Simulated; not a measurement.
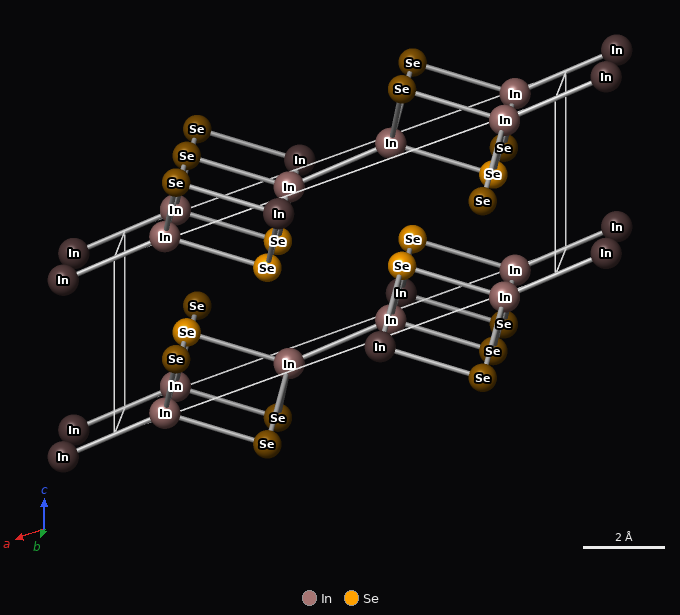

**Figure 1.** The input geometry (ball-and-stick view of the cell 2 times as large as that of the calculation, set on its symmetry axes, seen at an oblique angle; neighbours outside the cell are drawn fainter). Near neighbours in the crystal (not all of them lie inside the picture): In has 1 In at 2.75 Å and 3 Se at 2.65 to 2.68 Å; Se has 3 In at 2.65 to 2.68 Å.

## Single-point calculation of InSe

- system: InSe (C2/m, 4 atoms in the cell)
- method: DFT, LDA, plane waves, PAW, no spin polarisation

The structure derives from an entry of the Crystallography Open Database. Some settings of this run were made unusual or wrong on purpose.

## The input
```yaml
crystal:
  lattice:
    - [5.8393533937, -2.0420025148, 0.0223693034]
    - [5.8393533937, 2.0420025148, 0.0223693034]
    - [-1.5755169735, 0.0, 4.1328300338]
  atoms:
    - { symbol: In, position: [0.884877017, 0.884877017, 0.0191755323] }
    - { symbol: In, position: [0.115122983, 0.115122983, 0.9808244677] }
    - { symbol: Se, position: [0.652609854, 0.652609854, 0.6328287893] }
    - { symbol: Se, position: [0.347390146, 0.347390146, 0.3671712107] }
basis:
  ecutwfc: 420
kpoints:
  mp_grid: { grid: [10, 9, 9] }
hamiltonian:
  xc: lda
scf:
  occupations: { method: gaussian, width: 0.02 }
  max_iter: 75
output:
  forces: true
  eigenvalues: true
  stress: true
```

Command:
```bash
dft run input.yaml --threads 1 --pin off --max-ram 2560MiB --backend cpu --events-out ev --progress --plain --runs-dir out
```

## Output
```
Warning: crystal.symmetry: narrowed to the stabiliser of the k-point mesh — unitary ops 4 → 2; excluded 2 operations that carry a point of the 10×9×9 mesh (shift [0, 0, 0]) off the mesh (the run samples exactly the mesh kpoints.mp_grid names, as under crystal.symmetry.detect: false, and its converged state has the mesh's symmetry, not the crystal's; ε∞, the Born charges and the force constants of a linear response (`dielectric:` by the response, `phonons.method: dfpt`) are averaged over those of the crystal's operations that the state keeps within a tolerance, where `mesh_tensors`, `unaveraged_element` or `gamma_mean_max_change_ev_ang2` stands beside them; a row that `dielectric.field_direction` solves alone is averaged likewise, with nothing beside; a Γ-centred mesh of equal divisions is mapped onto itself by every operation and keeps the whole group, as does a half-shifted one under kpoints.further_shifts: images)
Engine: dft, x86_64-unknown-linux-gnu
Pseudopotentials: kind: paw
Pseudopotential: In, paw, valence charge 13, recommended cutoff 420 eV (normal), In.paw
Pseudopotential: Se, paw, valence charge 16, recommended cutoff 420 eV (normal), Se.paw
Functional definition: SPW92
  exchange = slater_x
  correlation = pw_c
Crystal: 4 atoms, lattice volume = 98.703 Å³
Basis set: ecut = 420 eV, 1931 PW (Γ)
Bands: 35, of which v1, the nominal top of the filled ones, is band 29 counted from 1 (28 counted from 0)
Symmetry: 2 space group operations
k-points: 406 of 810
Non-local potential: In, projectors of the file, l = 0: 2, l = 1: 2, l = 2: 2, l = 3: 2
Non-local potential: Se, projectors of the file, l = 0: 2, l = 1: 2, l = 2: 3, l = 3: 1
PAW form: soft (Blöchl's): semilocal exchange-correlation on the pseudo side does not see the compensation charge
PAW frozen core: In, regenerated for the run's functional, and the local potential with it (the file was generated under x = pbe(κ = 0.804, μ = 0.2195149727645171), c = pbe(β = 0.06672455060314922))
PAW frozen core: Se, regenerated for the run's functional, and the local potential with it (the file was generated under x = pbe(κ = 0.804, μ = 0.2195149727645171), c = pbe(β = 0.06672455060314922))
PAW one-centre angular grid: In, 590 points (default); XC on 64 Gauss nodes
PAW one-centre angular grid: Se, 590 points (default); XC on 64 Gauss nodes
Initial density: superposition of atomic densities (neutral atoms: chi_scale 0, normalization atom), corrected by the library's trained network
Initial wavefunctions: pseudopotential atomic-orbital guess
Functional: x = slater, c = lda
SCF iter   1: F=—  HF=-21682.744936 eV  |F-HF|=—  |Δ(HF+E_count)|=         —  Δρ=6.95e-3  dr2=3.31e-2  ethr=1.77e-3  ⟨swp⟩=7.1  Hψ=61647  notcnv=0  defer=2
preconditioner: auto → Resta (q_TF=auto, 2.497 Å⁻¹)  ε∞=3.7  [insulator: Δε(μ)=0.639 eV  Ē_g=14.003 eV  σ=0.020 eV  W_gap=1.00  n_scr=32 (ndim 8)  ℏωp=23.0 eV  f_vac=0.008  D(μ)=0.00/eV (n_scr^D=0)  ε∞_Penn≈3.7]
SCF iter   2: F=—  HF=-21682.734879 eV  |F-HF|=—  |Δ(HF+E_count)|=   1.01e-2  Δρ=3.04e-3  dr2=6.05e-3  ethr=5.70e-5  ⟨swp⟩=2.9  Hψ=26408  notcnv=0  defer=678
SCF iter   3: F=—  HF=-21682.733167 eV  |F-HF|=—  |Δ(HF+E_count)|=   1.71e-3  Δρ=6.40e-4  dr2=3.12e-4  ethr=1.04e-5  ⟨swp⟩=2.1  Hψ=22447  notcnv=0  defer=272
automatic band count: iteration 3 solves 34 bands in place of 35: the levels show a gap, and the empty bands left out lie too high to hold charge; the band table lists the bands solved (type scf.n_extra_bands for more)
SCF iter   4: F=—  HF=-21682.733112 eV  |F-HF|=—  |Δ(HF+E_count)|=   5.54e-5  Δρ=1.28e-4  dr2=1.58e-5  ethr=5.37e-7  ⟨swp⟩=2.5  Hψ=21771  notcnv=0  defer=272
SCF iter   5: F=—  HF=-21682.733107 eV  |F-HF|=—  |Δ(HF+E_count)|=   4.63e-6  Δρ=4.29e-5  dr2=1.76e-6  ethr=2.73e-8  ⟨swp⟩=2.0  Hψ=25306  notcnv=0  defer=272
SCF iter   6: F=—  HF=-21682.733107 eV  |F-HF|=—  |Δ(HF+E_count)|=   3.56e-8  Δρ=1.04e-5  dr2=1.50e-7  ethr=3.03e-9  ⟨swp⟩=2.0  Hψ=25305  notcnv=0  defer=272
SCF iter   7: F=-21682.733107 eV  HF=-21682.733107 eV  |F-HF|=1.56e-10  |Δ(HF+E_count)|=   2.56e-8  Δρ=2.30e-6  dr2=7.78e-9  ethr=1.72e-10  ⟨swp⟩=6.7  Hψ=50266  notcnv=0
SCF 1 converged in 7 iterations: F = -21682.733107 eV  dr2 = 7.78e-9
  greatest PAW one-centre occupation: 1.000 electrons in one spin orbital (limit 2), on the Se atom at site 3 (counted from 0), in its partial waves of l = 2
```

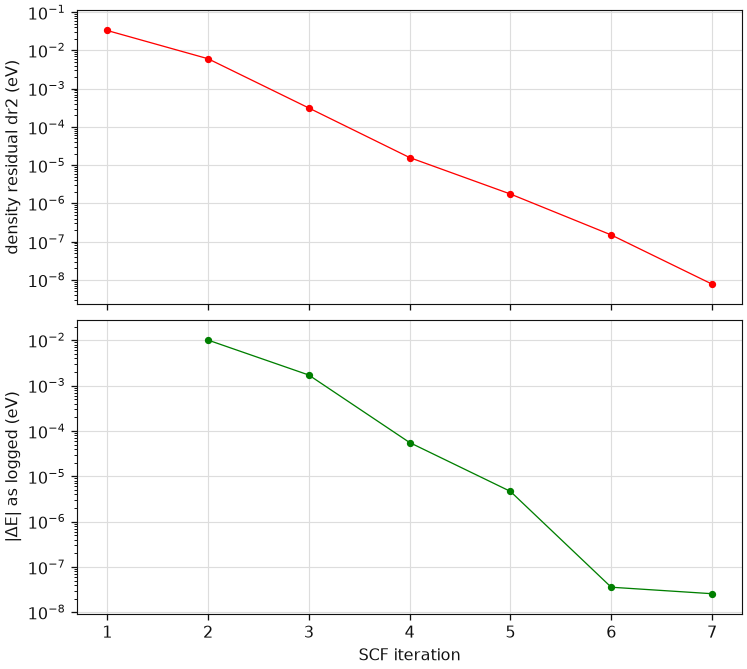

**Figure 2.** Convergence of the self-consistent field: density residual dr2 and size of the energy change against the SCF iteration. The residual falls at every step.

```
SCF converged after 7 iterations
Free energy (F): -21682.733107 eV
Harris-Foulkes:  -21682.733107 eV  (|F-HF|=1.56e-10)
Internal energy: -21682.733107 eV  (E = F + TS)
E sigma→0 (E₀):  -21682.733107 eV
Fermi energy:    9.328007 eV
--- Per-component energies (eV) ---
  E_band       = -808.456014
  E_kinetic    = 727.050735
  E_local      = -7092.617135  (includes V_loc(G=0)·N_el)
  E_nonlocal   = -437.698553
  E_hartree    = 3287.238532
  E_xc         = -635.251955
  E_vxc        = -400.455200  (∫ρ·V_xc dr)
  E_paw        = -11684.546283  (= ΣΔE_a)
  E_vpaw       = -179.214558  (= ΣTr[D̂ρ^β])
  E_aug_tail   = -0.001183  (compensation charges beyond the density's cutoff)
  E_ewald      = -5851.911062
  E_core_change = 5.003797  (= ΣΔE_core)
  E_smearing   = -0.000000  (= −TS)
  E_closure    = -0.000000  (closes the sum)
  Σ components = -21682.733107   (vs F -21682.733107, Δ=0.00e0)
--- Forces (eV/Å), atoms counted from 1 ---
  atom   1  In     0.00113663    -0.00000413    -0.00027203
  atom   2  In    -0.00113663     0.00000413     0.00027203
  atom   3  Se     0.00007124     0.00003842    -0.00172208
  atom   4  Se    -0.00007124    -0.00003842     0.00172208
  max |Σ_I F_I| component: 0.00e0 eV/Å
--- Stress (GPa, compression-positive) ---
        0.011521      -0.000303      -0.008017
       -0.000303      -0.005032       0.000230
       -0.008017       0.000230      -0.001038
  P = ⅓ Tr σ = 0.0018 GPa (0.018 kbar)
--- Band table (eV; the first three rows and the last of 406) ---
  k-point 0: bands = ["-38.4925", "-38.4913", "-38.4892", "-38.4889", "-38.4731", "-38.4730", "-38.4654", "-38.4650", "-38.4588", "-38.4587", "-5.7166", "-5.6078", "-5.3367", "-5.3193", "-5.2813", "-5.2758", "-5.2418", "-5.1582", "-5.1487", "-5.0038", "-4.8536", "-2.6688", "4.1199", "4.7057", "5.1567", "6.2271", "6.4682", "7.0172", "7.3210", "11.5848", "12.4467", "13.0061", "14.0272", "14.2163"]
  k-point 1: bands = ["-38.4925", "-38.4913", "-38.4892", "-38.4889", "-38.4731", "-38.4730", "-38.4654", "-38.4650", "-38.4588", "-38.4587", "-5.7179", "-5.6077", "-5.3381", "-5.3179", "-5.2818", "-5.2790", "-5.2417", "-5.1578", "-5.1432", "-5.0055", "-4.7839", "-2.7289", "3.9612", "4.4404", "5.0280", "6.5151", "6.5547", "7.3838", "7.4527", "11.4271", "11.9759", "13.1576", "13.6336", "14.0502"]
  k-point 2: bands = ["-38.4925", "-38.4913", "-38.4892", "-38.4889", "-38.4731", "-38.4730", "-38.4654", "-38.4650", "-38.4588", "-38.4587", "-5.7189", "-5.6081", "-5.3418", "-5.3140", "-5.2865", "-5.2800", "-5.2419", "-5.1569", "-5.1348", "-5.0093", "-4.5840", "-2.9032", "3.3539", "4.1056", "5.1704", "6.6536", "7.1820", "7.5314", "8.1877", "10.9669", "11.0896", "12.9515", "13.5065", "14.6374"]
  k-point 405: bands = ["-38.4928", "-38.4911", "-38.4896", "-38.4885", "-38.4734", "-38.4727", "-38.4654", "-38.4650", "-38.4589", "-38.4586", "-5.7625", "-5.4342", "-5.4171", "-5.3881", "-5.3063", "-5.2634", "-5.2395", "-5.2251", "-5.0584", "-4.9928", "-4.4419", "-3.2261", "2.7394", "5.0458", "5.8746", "6.1303", "7.7854", "7.9181", "8.4863", "9.9874", "11.9424", "12.0927", "13.3683", "14.2970"]
```

## What the run reported

| quantity | value |
| --- | --- |
| outcome | converged |
| space group (tolerance 0.01 Å) | C2/m (12) |
| electrons treated | 58 |
| free energy | −21682.7331 eV |
| Fermi energy | 9.328 eV |
| gap on the k-point mesh | 0.65 eV |
| pressure | 0.00 GPa |
| largest force (length of the vector) | 0.002 eV/Å |
| hardware | 1 thread of Intel Xeon @ 2.90GHz (Ice Lake), 32 GiB of memory available, shared host |
| wall time | 53 s |
| peak memory | 1.1 GiB |

## Remarks

This input holds a deliberate fault: a mesh that breaks the symmetry (`kpoints.mp_grid.grid`). The run converged; whether the setting changed the result can't be told without a sound run beside it. Warnings of the run: the k-point mesh lowers the symmetry that the run can use.
